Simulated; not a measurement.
## Molecular dynamics, with input and output: Mg₈O₉ (part 1 of 4)

System: Mg₈O₉ (defect cell, 17 atoms in the cell).
Method: DFT PBEsol, scalar-relativistic, plane waves, PAW, PAW set soft_1, spin-polarised.

The structure derives from an entry of the Crystallography Open Database. It belongs to a series of runs on one base structure; here: dynamics from the start. Figures and captions count atoms from 1; the log counts them from 0 in places.

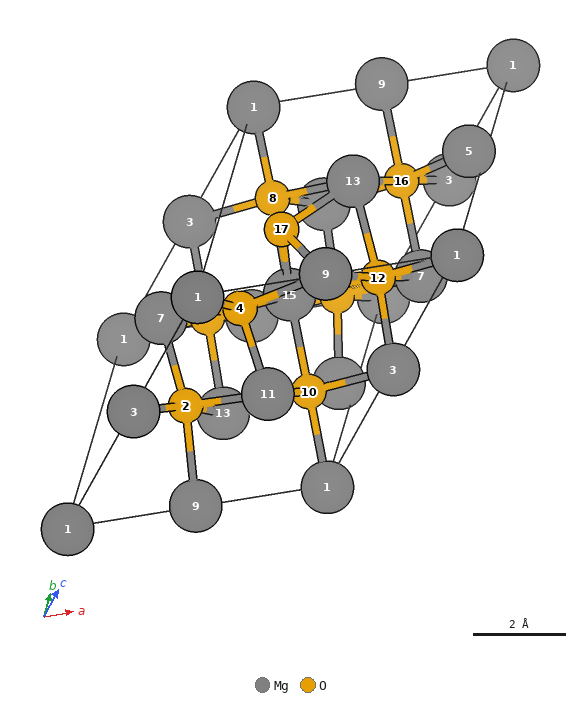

Fig. 1: The structure as given in the input (ball-and-stick view of the cell of the calculation, seen at an oblique angle; atoms are numbered from 1 in the order of the input). An atom can appear more than once, as a periodic image.

### Input file
```yaml
accuracy: low
crystal:
  lattice:
    - [0.0, 4.2318, 4.2318]
    - [4.2318, 0.0, 4.2318]
    - [4.2318, 4.2318, 0.0]
  atoms:
    - { symbol: Mg, position: [0.00872397, -0.00077329, -0.00792888] }
    - { symbol: O, position: [0.26181048, 0.21902395, 0.2993645], spin: 0.36 }
    - { symbol: Mg, position: [0.00880219, -0.00052503, 0.49946403] }
    - { symbol: O, position: [0.26155438, 0.21886643, 0.71932514], spin: 0.37 }
    - { symbol: Mg, position: [-0.07657672, 0.52521882, 0.02544099] }
    - { symbol: O, position: [0.25769551, 0.74717202, 0.24736211] }
    - { symbol: Mg, position: [0.00897773, 0.49158018, 0.49934391] }
    - { symbol: O, position: [0.26161449, 0.80014478, 0.71895181], spin: 0.37 }
    - { symbol: Mg, position: [0.49761252, 0.00877696, -0.00337363] }
    - { symbol: O, position: [0.75571879, 0.24525958, 0.24929198] }
    - { symbol: Mg, position: [0.53353286, -0.01126619, 0.48856234] }
    - { symbol: O, position: [0.77779441, 0.24044509, 0.74069436] }
    - { symbol: Mg, position: [0.4980198, 0.49658742, -0.0033799] }
    - { symbol: O, position: [0.75575004, 0.74912946, 0.24926844] }
    - { symbol: Mg, position: [0.49796594, 0.49677593, 0.50811338] }
    - { symbol: O, position: [0.75576856, 0.749175, 0.74529827] }
    - { symbol: O, position: [0.28991543, 0.40411671, 0.90241887], spin: 0.71 }
magnetization:
  spin_polarized: true
basis:
  ecutwfc: 420.0
kpoints:
  mp_grid: { grid: [2, 2, 2] }
hamiltonian:
  xc: pbesol
  pseudopotentials: { kind: paw, paw: { folder: soft_1 } }
scf:
  occupations: { method: fermi_dirac, width: 0.05 }
  lower_state_search: "off"
md:
  timestep: 1.5
  n_steps: 90
  ensemble: nve
  temperature: 2400.0
  initial_velocities: maxwell_boltzmann
  seed: 869120
```

Run on 2 threads of Arm Neoverse V1, 24 GiB of memory available, shared host.

Launched with:
```bash
dft run input.yaml --threads 2 --pin off --max-ram 5120MiB --backend cpu --events-out ev --progress --plain --runs-dir out
```

### The program's output
```
Warning: md: disabling space-group detection — thermal motion breaks the input geometry's symmetry, so no spatial operation reduces the k-mesh or symmetrises the density; time reversal is kept, so that k and −k are solved as one point where they differ and the mesh holds both, and exact exchange and, on two spinor components, a DFT+U term hold to it where the run has them: on two components no moment then forms, and a state that bears one, which a typed moment (crystal.atoms[].spin; refused beside efield: under a hybrid functional) reaches, can lie lower, under hf by electronvolts; crystal.symmetry.detect: false (a key that needs symmetry detection or time reversal refuses this as the deck is read) with time_reversal: false beside it drops time reversal too
Warning: [file] the record states the generating functional pbe (its physics header spells it `PBE`), which answers neither for hamiltonian.xc's functional nor for the pbesol family's — results may be inconsistent (PPs are generated against a specific XC)
Warning: [file] the record states the generating functional pbe (its physics header spells it `PBE`), which answers neither for hamiltonian.xc's functional nor for the pbesol family's — results may be inconsistent (PPs are generated against a specific XC)
Engine: dft, aarch64-unknown-linux-gnu
Pseudopotentials: kind: paw
Pseudopotential: Mg, paw, valence charge 10, recommended cutoff 420 eV (normal), [file]
Pseudopotential: O, paw, valence charge 6, recommended cutoff 420 eV (normal), [file]
Functional definition: PBEsol
  exchange = pbesol_x
  correlation = pbesol_c
Crystal: 17 atoms, lattice volume = 151.567 Å³
Basis set: ecut = 420 eV, 2975 PW (Γ), exchange–correlation on 90×90×90 points (8 copies of the dense FFT grid, shifted against one another)
Bands: 85, of which v1, the nominal top of the filled ones, is band 67 counted from 1 (66 counted from 0)
Symmetry: 1 space group operations
k-points: 8
Non-local potential: Mg, projectors of the file, l = 0: 3, l = 1: 2, l = 2: 1
Non-local potential: O, projectors of the file, l = 0: 2, l = 1: 2, l = 2: 1
PAW form: soft (Blöchl's): semilocal exchange-correlation on the pseudo side does not see the compensation charge
PAW frozen core: Mg, regenerated for the run's functional, and the local potential with it (the file was generated under x = pbe(κ = 0.804, μ = 0.2195149727645171), c = pbe(β = 0.06672455060314922))
PAW frozen core: O, regenerated for the run's functional, and the local potential with it (the file was generated under x = pbe(κ = 0.804, μ = 0.2195149727645171), c = pbe(β = 0.06672455060314922))
PAW one-centre angular grid: Mg, 110 points (default); XC on 64 Gauss nodes
PAW one-centre angular grid: O, 110 points (default); XC on 64 Gauss nodes
Initial density: superposition of atomic densities (chi_scale 0.1, normalization cell, long waves kept (reshape's long-wave potential 0.08 eV rms))
Starting moments: Σ|m| = 1.81 μB on 4 of 17 sites
Initial wavefunctions: pseudopotential atomic-orbital guess
Functional: x = pbesol(κ = 0.804, μ = 0.12345679012345678), c = pbesol(β = 0.046)
SCF iter   1: F=—  HF=-20360.482995 eV  |F-HF|=—  |Δ(HF+E_count)|=         —  Δρ=4.24e-2 (↑4.24e-2 ↓4.01e-2)  dr2=5.72e0  dr2_m=2.34e-1  M=0.646 μB ∫|m|=0.814 μB  β_m=0.30  ethr=3.10e-3  ⟨swp⟩=5.9  Hψ=5686  notcnv=0  defer=18
preconditioner: auto → Resta (q_TF=auto, 2.673 Å⁻¹)  ε∞=3.6  [insulator: Δε(μ)=0.161 eV  Ē_g=15.523 eV  σ=0.050 eV  W_gap=0.67  n_scr=58 (ndim 8)  ℏωp=25.2 eV  f_vac=0.000  D(μ)=2.79/eV (n_scr^D=14)  ε∞_Penn≈3.6]
spin=Collinear: Resta preconditioning applied to the charge; magnetization (m = ρ↑ − ρ↓) channel mixes plain (no charge-response kernel on spin).
SCF iter   2: F=—  HF=-20359.868501 eV  |F-HF|=—  |Δ(HF+E_count)|=   6.14e-1  Δρ=2.88e-2 (↑2.88e-2 ↓2.88e-2)  dr2=2.74e0  dr2_m=1.48e-1  M=0.580 μB ∫|m|=0.719 μB  β_m=0.30  ethr=3.10e-3  ⟨swp⟩=2.0  Hψ=1676  notcnv=0  defer=172
SCF iter   3: F=—  HF=-20359.723561 eV  |F-HF|=—  |Δ(HF+E_count)|=   1.45e-1  Δρ=1.32e-2 (↑8.03e-3 ↓1.32e-2)  dr2=2.53e-1  dr2_m=8.54e-2  M=0.559 μB ∫|m|=0.670 μB  β_m=0.30  ethr=2.05e-3  ⟨swp⟩=2.9  Hψ=2277  notcnv=0  defer=172
SCF iter   4: F=—  HF=-20359.748922 eV  |F-HF|=—  |Δ(HF+E_count)|=   2.54e-2  Δρ=7.40e-3 (↑6.51e-3 ↓7.40e-3)  dr2=3.00e-2  dr2_m=5.33e-2  M=0.528 μB ∫|m|=0.623 μB  β_m=0.30  ethr=1.89e-4  ⟨swp⟩=2.5  Hψ=2286  notcnv=0  defer=166
SCF iter   5: F=—  HF=-20359.752725 eV  |F-HF|=—  |Δ(HF+E_count)|=   3.80e-3  Δρ=5.48e-3 (↑5.48e-3 ↓4.59e-3)  dr2=8.20e-3  dr2_m=3.17e-2  M=0.513 μB ∫|m|=0.596 μB  β_m=0.30  ethr=2.24e-5  ⟨swp⟩=2.0  Hψ=2384  notcnv=0  defer=166
SCF iter   6: F=—  HF=-20359.761280 eV  |F-HF|=—  |Δ(HF+E_count)|=   8.55e-3  Δρ=3.75e-3 (↑3.75e-3 ↓3.56e-3)  dr2=6.32e-4  dr2_m=1.83e-2  M=0.506 μB ∫|m|=0.578 μB  β_m=0.30  ethr=6.12e-6  ⟨swp⟩=2.0  Hψ=2368  notcnv=0  defer=166
SCF iter   7: F=—  HF=-20359.765299 eV  |F-HF|=—  |Δ(HF+E_count)|=   4.02e-3  Δρ=2.78e-3 (↑2.76e-3 ↓2.78e-3)  dr2=1.40e-4  dr2_m=1.06e-2  M=0.501 μB ∫|m|=0.566 μB  β_m=0.30  ethr=4.72e-7  ⟨swp⟩=2.0  Hψ=1682  notcnv=0  defer=166
Mixer restart at iter 7: flushing history
spin-set hold released at iteration 7 (site moments contracting): the magnetisation degrees of freedom join the quasi-Newton model from the next iteration; the mixer history was flushed
SCF iter   8: F=—  HF=-20359.767259 eV  |F-HF|=—  |Δ(HF+E_count)|=   1.96e-3  Δρ=2.12e-3 (↑2.10e-3 ↓2.12e-3)  dr2=8.14e-5  dr2_m=6.14e-3  M=0.498 μB ∫|m|=0.557 μB  β_m=0.65  ethr=1.04e-7  ⟨swp⟩=2.0  Hψ=2274  notcnv=0  defer=166
SCF iter   9: F=—  HF=-20359.770143 eV  |F-HF|=—  |Δ(HF+E_count)|=   2.88e-3  Δρ=1.95e-4 (↑1.95e-4 ↓1.63e-4)  dr2=1.01e-5  dr2_m=4.12e-5  M=0.487 μB ∫|m|=0.526 μB  β_m=0.74  ethr=6.07e-8  ⟨swp⟩=3.0  Hψ=2896  notcnv=0  defer=166
SCF iter  10: F=—  HF=-20359.770151 eV  |F-HF|=—  |Δ(HF+E_count)|=   8.23e-6  Δρ=8.70e-5 (↑5.82e-5 ↓8.70e-5)  dr2=1.51e-5  dr2_m=3.74e-6  M=0.486 μB ∫|m|=0.523 μB  β_m=0.74  ethr=7.57e-9  ⟨swp⟩=2.4  Hψ=1770  notcnv=0  defer=166
SCF iter  11: F=—  HF=-20359.770152 eV  |F-HF|=—  |Δ(HF+E_count)|=   8.65e-7  Δρ=4.60e-5 (↑4.60e-5 ↓3.47e-5)  dr2=6.73e-6  dr2_m=5.57e-7  M=0.485 μB ∫|m|=0.523 μB  β_m=0.67  ethr=7.57e-9  ⟨swp⟩=2.1  Hψ=1765  notcnv=0  defer=166
SCF iter  12: F=—  HF=-20359.770151 eV  |F-HF|=—  |Δ(HF+E_count)|=   5.55e-7  Δρ=1.64e-5 (↑1.64e-5 ↓1.39e-5)  dr2=7.27e-7  dr2_m=8.15e-8  M=0.485 μB ∫|m|=0.523 μB  β_m=0.58  ethr=5.02e-9  ⟨swp⟩=2.0  Hψ=1702  notcnv=0  defer=166
iter 13 did not close the SCF: its close was put off for a magnetic moment that had not settled (scf_convergence_deferred on its scf_iter line)
SCF iter  13: F=-20359.770151 eV  HF=-20359.770151 eV  |F-HF|=2.63e-8  |Δ(HF+E_count)|=   1.03e-7  Δρ=4.07e-6 (↑3.89e-6 ↓4.07e-6)  dr2=3.94e-8  dr2_m=8.90e-9  M=0.485 μB ∫|m|=0.522 μB  β_m=0.57  ethr=7.46e-11  ⟨swp⟩=2.5  Hψ=4285  notcnv=0
iter 14 did not close the SCF: its close was put off for a magnetic moment that had not settled (scf_convergence_deferred on its scf_iter line)
SCF iter  14: F=-20359.770151 eV  HF=-20359.770151 eV  |F-HF|=6.11e-10  |Δ(HF+E_count)|=   3.45e-9  Δρ=1.63e-6 (↑1.63e-6 ↓1.17e-6)  dr2=3.62e-9  dr2_m=1.85e-9  M=0.485 μB ∫|m|=0.522 μB  β_m=0.66  ethr=2.94e-11  ⟨swp⟩=2.0  Hψ=3385  notcnv=0
SCF iter  15: F=-20359.770151 eV  HF=-20359.770151 eV  |F-HF|=1.35e-10  |Δ(HF+E_count)|=   1.52e-9  Δρ=5.30e-7 (↑5.30e-7 ↓4.45e-7)  dr2=5.12e-10  dr2_m=1.95e-10  M=0.485 μB ∫|m|=0.522 μB  ethr=2.70e-12  ⟨swp⟩=1.0  Hψ=3180  notcnv=0
SCF 1 converged in 15 iterations: F = -20359.770151 eV  dr2 = 5.12e-10
  greatest PAW one-centre occupation: 1.000 electrons in one spin orbital (limit 2), on the Mg atom at site 4 (counted from 0), in its partial waves of l = 1
md step     0: t =     0.00 fs  T =  2400.0 K  F+E_penalty+E_count = -20359.77015121 eV  E_kin = 4.963584 eV  conserved = -20354.80656726 eV  (15 SCF iters)
Initial density: handed on by an earlier stage of this run
Starting moments: Σ|m| = 1.81 μB on 4 of 17 sites; this step starts from the density that it was given
Initial wavefunctions: those handed on with the density
iter 1 solved again at ethr=2.63e-5 eV; its pass at ethr=3.10e-3 eV (dr2=3.52e-2 eV) is discarded
SCF iter   1: F=—  HF=-20359.701166 eV  |F-HF|=—  |Δ(HF+E_count)|=         —  Δρ=3.24e-3 (↑3.18e-3 ↓3.24e-3)  dr2=3.53e-2  dr2_m=9.96e-4  M=0.474 μB ∫|m|=0.513 μB  β_m=0.30  ethr=2.63e-5  ⟨swp⟩=2.4  Hψ=5446  notcnv=0
preconditioner: auto → Resta (q_TF=auto, 2.673 Å⁻¹)  ε∞=3.6  [insulator: Δε(μ)=0.221 eV  Ē_g=15.709 eV  σ=0.050 eV  W_gap=0.79  n_scr=58 (ndim 8)  ℏωp=25.2 eV  f_vac=0.000  D(μ)=1.20/eV (n_scr^D=0)  ε∞_Penn≈3.6]
spin=Collinear: Resta preconditioning applied to the charge; magnetization (m = ρ↑ − ρ↓) channel mixes plain (no charge-response kernel on spin).
SCF iter   2: F=—  HF=-20359.696746 eV  |F-HF|=—  |Δ(HF+E_count)|=   4.42e-3  Δρ=2.22e-3 (↑2.13e-3 ↓2.22e-3)  dr2=1.61e-2  dr2_m=5.14e-4  M=0.478 μB ∫|m|=0.515 μB  β_m=0.57  ethr=2.63e-5  ⟨swp⟩=1.0  Hψ=1360  notcnv=0
SCF iter   3: F=—  HF=-20359.694100 eV  |F-HF|=—  |Δ(HF+E_count)|=   2.65e-3  Δρ=1.13e-3 (↑1.13e-3 ↓1.04e-3)  dr2=6.35e-3  dr2_m=5.61e-5  M=0.476 μB ∫|m|=0.513 μB  β_m=0.49  ethr=1.20e-5  ⟨swp⟩=2.2  Hψ=2062  notcnv=0
[...]
md step     1: t =     1.50 fs  T =  2362.7 K  F+E_penalty+E_count = -20359.69324946 eV  E_kin = 4.886428 eV  conserved = -20354.80682160 eV  (12 SCF iters)
[... from here on the SCF iterations and repeated set-up lines of each step are left out, up to the last step ...]
md step     2: t =     3.00 fs  T =  2251.8 K  F+E_penalty+E_count = -20359.46321487 eV  E_kin = 4.657165 eV  conserved = -20354.80605014 eV  (12 SCF iters)
md step     3: t =     4.50 fs  T =  2075.7 K  F+E_penalty+E_count = -20359.09632479 eV  E_kin = 4.292820 eV  conserved = -20354.80350463 eV  (47 SCF iters)
md step     4: t =     6.00 fs  T =  1847.2 K  F+E_penalty+E_count = -20358.62162406 eV  E_kin = 3.820373 eV  conserved = -20354.80125151 eV  (15 SCF iters)
md step     5: t =     7.50 fs  T =  1584.6 K  F+E_penalty+E_count = -20358.07507002 eV  E_kin = 3.277139 eV  conserved = -20354.79793119 eV  (13 SCF iters)
md step     6: t =     9.00 fs  T =  1315.2 K  F+E_penalty+E_count = -20357.51397446 eV  E_kin = 2.720124 eV  conserved = -20354.79385020 eV  (13 SCF iters)
md step     7: t =    10.50 fs  T =  1071.4 K  F+E_penalty+E_count = -20357.00559941 eV  E_kin = 2.215739 eV  conserved = -20354.78986050 eV  (14 SCF iters)
md step     8: t =    12.00 fs  T =   883.5 K  F+E_penalty+E_count = -20356.61427880 eV  E_kin = 1.827277 eV  conserved = -20354.78700132 eV  (13 SCF iters)
md step     9: t =    13.50 fs  T =   773.7 K  F+E_penalty+E_count = -20356.38612714 eV  E_kin = 1.600167 eV  conserved = -20354.78596031 eV  (13 SCF iters)
md step    10: t =    15.00 fs  T =   750.4 K  F+E_penalty+E_count = -20356.33868767 eV  E_kin = 1.551897 eV  conserved = -20354.78679079 eV  (13 SCF iters)
md step    11: t =    16.50 fs  T =   807.9 K  F+E_penalty+E_count = -20356.45982484 eV  E_kin = 1.670824 eV  conserved = -20354.78900059 eV  (13 SCF iters)
md step    12: t =    18.00 fs  T =   929.8 K  F+E_penalty+E_count = -20356.71486271 eV  E_kin = 1.922991 eV  conserved = -20354.79187191 eV  (12 SCF iters)
md step    13: t =    19.50 fs  T =  1094.1 K  F+E_penalty+E_count = -20357.05745227 eV  E_kin = 2.262691 eV  conserved = -20354.79476123 eV  (12 SCF iters)
md step    14: t =    21.00 fs  T =  1277.7 K  F+E_penalty+E_count = -20357.43973683 eV  E_kin = 2.642502 eV  conserved = -20354.79723503 eV  (12 SCF iters)
md step    15: t =    22.50 fs  T =  1460.5 K  F+E_penalty+E_count = -20357.81955798 eV  E_kin = 3.020489 eV  conserved = -20354.79906895 eV  (12 SCF iters)
md step    16: t =    24.00 fs  T =  1626.7 K  F+E_penalty+E_count = -20358.16442243 eV  E_kin = 3.364221 eV  conserved = -20354.80020165 eV  (12 SCF iters)
md step    17: t =    25.50 fs  T =  1765.9 K  F+E_penalty+E_count = -20358.45283593 eV  E_kin = 3.652145 eV  conserved = -20354.80069045 eV  (12 SCF iters)
md step    18: t =    27.00 fs  T =  1872.7 K  F+E_penalty+E_count = -20358.67366448 eV  E_kin = 3.872983 eV  conserved = -20354.80068166 eV  (11 SCF iters)
md step    19: t =    28.50 fs  T =  1945.5 K  F+E_penalty+E_count = -20358.82402802 eV  E_kin = 4.023651 eV  conserved = -20354.80037705 eV  (11 SCF iters)
md step    20: t =    30.00 fs  T =  1985.5 K  F+E_penalty+E_count = -20358.90631214 eV  E_kin = 4.106335 eV  conserved = -20354.79997740 eV  (10 SCF iters)
md step    21: t =    31.50 fs  T =  1994.8 K  F+E_penalty+E_count = -20358.92519155 eV  E_kin = 4.125578 eV  conserved = -20354.79961345 eV  (10 SCF iters)
md step    22: t =    33.00 fs  T =  1975.9 K  F+E_penalty+E_count = -20358.88572601 eV  E_kin = 4.086431 eV  conserved = -20354.79929482 eV  (9 SCF iters)
md step    23: t =    34.50 fs  T =  1931.3 K  F+E_penalty+E_count = -20358.79323029 eV  E_kin = 3.994313 eV  conserved = -20354.79891765 eV  (9 SCF iters)
md step    24: t =    36.00 fs  T =  1864.7 K  F+E_penalty+E_count = -20358.65474752 eV  E_kin = 3.856411 eV  conserved = -20354.79833662 eV  (9 SCF iters)
md step    25: t =    37.50 fs  T =  1781.1 K  F+E_penalty+E_count = -20358.48105426 eV  E_kin = 3.683591 eV  conserved = -20354.79746291 eV  (9 SCF iters)
md step    26: t =    39.00 fs  T =  1688.2 K  F+E_penalty+E_count = -20358.28775613 eV  E_kin = 3.491417 eV  conserved = -20354.79633866 eV  (9 SCF iters)
md step    27: t =    40.50 fs  T =  1595.3 K  F+E_penalty+E_count = -20358.09442383 eV  E_kin = 3.299281 eV  conserved = -20354.79514306 eV  (8 SCF iters)
md step    28: t =    42.00 fs  T =  1512.3 K  F+E_penalty+E_count = -20357.92171164 eV  E_kin = 3.127588 eV  conserved = -20354.79412370 eV  (8 SCF iters)
md step    29: t =    43.50 fs  T =  1447.7 K  F+E_penalty+E_count = -20357.78751283 eV  E_kin = 2.994026 eV  conserved = -20354.79348661 eV  (8 SCF iters)
md step    30: t =    45.00 fs  T =  1407.3 K  F+E_penalty+E_count = -20357.70377234 eV  E_kin = 2.910462 eV  conserved = -20354.79330987 eV  (8 SCF iters)
md step    31: t =    46.50 fs  T =  1393.4 K  F+E_penalty+E_count = -20357.67520660 eV  E_kin = 2.881677 eV  conserved = -20354.79352968 eV  (8 SCF iters)
md step    32: t =    48.00 fs  T =  1405.2 K  F+E_penalty+E_count = -20357.70016972 eV  E_kin = 2.906179 eV  conserved = -20354.79399043 eV  (8 SCF iters)
md step    33: t =    49.50 fs  T =  1440.1 K  F+E_penalty+E_count = -20357.77294038 eV  E_kin = 2.978415 eV  conserved = -20354.79452568 eV  (8 SCF iters)
md step    34: t =    51.00 fs  T =  1494.7 K  F+E_penalty+E_count = -20357.88621768 eV  E_kin = 3.091180 eV  conserved = -20354.79503782 eV  (8 SCF iters)
md step    35: t =    52.50 fs  T =  1565.2 K  F+E_penalty+E_count = -20358.03262790 eV  E_kin = 3.237080 eV  conserved = -20354.79554793 eV  (8 SCF iters)
md step    36: t =    54.00 fs  T =  1648.0 K  F+E_penalty+E_count = -20358.20453015 eV  E_kin = 3.408351 eV  conserved = -20354.79617916 eV  (8 SCF iters)
md step    37: t =    55.50 fs  T =  1738.4 K  F+E_penalty+E_count = -20358.39240817 eV  E_kin = 3.595354 eV  conserved = -20354.79705465 eV  (8 SCF iters)
md step    38: t =    57.00 fs  T =  1830.2 K  F+E_penalty+E_count = -20358.58332573 eV  E_kin = 3.785168 eV  conserved = -20354.79815796 eV  (8 SCF iters)
md step    39: t =    58.50 fs  T =  1915.8 K  F+E_penalty+E_count = -20358.76138104 eV  E_kin = 3.962114 eV  conserved = -20354.79926699 eV  (8 SCF iters)
md step    40: t =    60.00 fs  T =  1987.7 K  F+E_penalty+E_count = -20358.91101362 eV  E_kin = 4.110968 eV  conserved = -20354.80004523 eV  (8 SCF iters)
md step    41: t =    61.50 fs  T =  2041.2 K  F+E_penalty+E_count = -20359.02180518 eV  E_kin = 4.221548 eV  conserved = -20354.80025726 eV  (8 SCF iters)
md step    42: t =    63.00 fs  T =  2075.2 K  F+E_penalty+E_count = -20359.09172056 eV  E_kin = 4.291761 eV  conserved = -20354.79995947 eV  (8 SCF iters)
md step    43: t =    64.50 fs  T =  2092.0 K  F+E_penalty+E_count = -20359.12616305 eV  E_kin = 4.326665 eV  conserved = -20354.79949812 eV  (8 SCF iters)
preconditioner: auto → Resta (q_TF=auto, 2.673 Å⁻¹)  ε∞=3.5  [insulator: Δε(μ)=3.508 eV  Ē_g=15.951 eV  σ=0.050 eV  W_gap=1.00  n_scr=58 (ndim 8)  ℏωp=25.2 eV  f_vac=0.000  D(μ)=0.00/eV (n_scr^D=0)  ε∞_Penn≈3.5]
spin=Collinear: Resta preconditioning applied to the charge; magnetization (m = ρ↑ − ρ↓) channel mixes plain (no charge-response kernel on spin).
the starting moments were not kept: the SCF closed with an absolute magnetisation of 2.8e-6 μB, where they sum to 1.81 μB in size (4 sites). That is at most 0.1 of that sum. Measured as dr2_m measures the
[...]
SCF iter   2: F=—  HF=-20358.555703 eV  |F-HF|=—  |Δ(HF+E_count)|=   1.97e-3  Δρ=1.97e-3 (↑1.97e-3 ↓1.93e-3)  dr2=9.00e-3  dr2_m=6.13e-4  M=0.000 μB ∫|m|=0.006 μB  β_m=0.56  ethr=1.54e-5  ⟨swp⟩=1.0  Hψ=1360  notcnv=0
SCF iter   3: F=—  HF=-20358.554975 eV  |F-HF|=—  |Δ(HF+E_count)|=   7.28e-4  Δρ=4.92e-4 (↑4.92e-4 ↓4.87e-4)  dr2=7.88e-4  dr2_m=3.51e-5  M=0.000 μB ∫|m|=0.002 μB  β_m=0.58  ethr=6.72e-6  ⟨swp⟩=2.9  Hψ=2367  notcnv=0
SCF iter   4: F=—  HF=-20358.554925 eV  |F-HF|=—  |Δ(HF+E_count)|=   5.00e-5  Δρ=9.20e-5 (↑9.20e-5 ↓9.17e-5)  dr2=2.87e-5  dr2_m=8.68e-8  M=0.000 μB ∫|m|=0.000 μB  β_m=0.72  ethr=5.88e-7  ⟨swp⟩=2.0  Hψ=2035  notcnv=0
SCF iter   5: F=—  HF=-20358.555049 eV  |F-HF|=—  |Δ(HF+E_count)|=   1.24e-4  Δρ=4.29e-5 (↑4.26e-5 ↓4.29e-5)  dr2=7.38e-6  dr2_m=1.10e-8  M=0.000 μB ∫|m|=0.000 μB  β_m=0.68  ethr=2.14e-8  ⟨swp⟩=2.0  Hψ=2092  notcnv=0
SCF iter   6: F=—  HF=-20358.555048 eV  |F-HF|=—  |Δ(HF+E_count)|=   6.36e-7  Δρ=8.92e-6 (↑8.92e-6 ↓8.81e-6)  dr2=3.14e-7  dr2_m=3.51e-9  M=0.000 μB ∫|m|=0.000 μB  β_m=0.76  ethr=5.50e-9  ⟨swp⟩=2.0  Hψ=1904  notcnv=0
iter 7 did not close the SCF: its close was put off for a magnetic moment that had not settled (scf_convergence_deferred on its scf_iter line)
SCF iter   7: F=-20358.555048 eV  HF=-20358.555049 eV  |F-HF|=3.00e-8  |Δ(HF+E_count)|=   7.85e-8  Δρ=3.51e-6 (↑3.51e-6 ↓3.51e-6)  dr2=5.80e-8  dr2_m=2.05e-10  M=0.000 μB ∫|m|=0.000 μB  β_m=0.73  ethr=7.46e-11  ⟨swp⟩=4.0  Hψ=4507  notcnv=0
SCF iter   8: F=-20358.555049 eV  HF=-20358.555049 eV  |F-HF|=3.58e-9  |Δ(HF+E_count)|=   1.68e-9  Δρ=1.19e-6 (↑1.19e-6 ↓1.19e-6)  dr2=6.64e-9  dr2_m=1.06e-11  M=0.000 μB ∫|m|=0.000 μB  ethr=4.33e-11  ⟨swp⟩=2.0  Hψ=4173  notcnv=0
the starting moments were not kept: the SCF closed with an absolute magnetisation of 1.3e-6 μB, where they sum to 1.81 μB in size (4 sites). That is at most 0.1 of that sum. Measured as dr2_m measures the in/out step, that magnetisation stands 4.3e-13 eV from none, at or under the dr2_threshold of 1.0e-7 eV: it is no larger than a step whose dr2_m would equal this threshold.
SCF 91 converged in 8 iterations: F = -20358.555049 eV  dr2 = 6.64e-9
md step    90: t =   135.00 fs  T =  1816.6 K  F+E_penalty+E_count = -20358.55504851 eV  E_kin = 3.757109 eV  conserved = -20354.79793918 eV  (8 SCF iters)
```

Run time: the PBEsol dynamics run behind this (17 atoms in its input) took 10 min (wall time) on 2 threads of Arm Neoverse V1. The machine was shared, so the time is rough. The program was a development build.
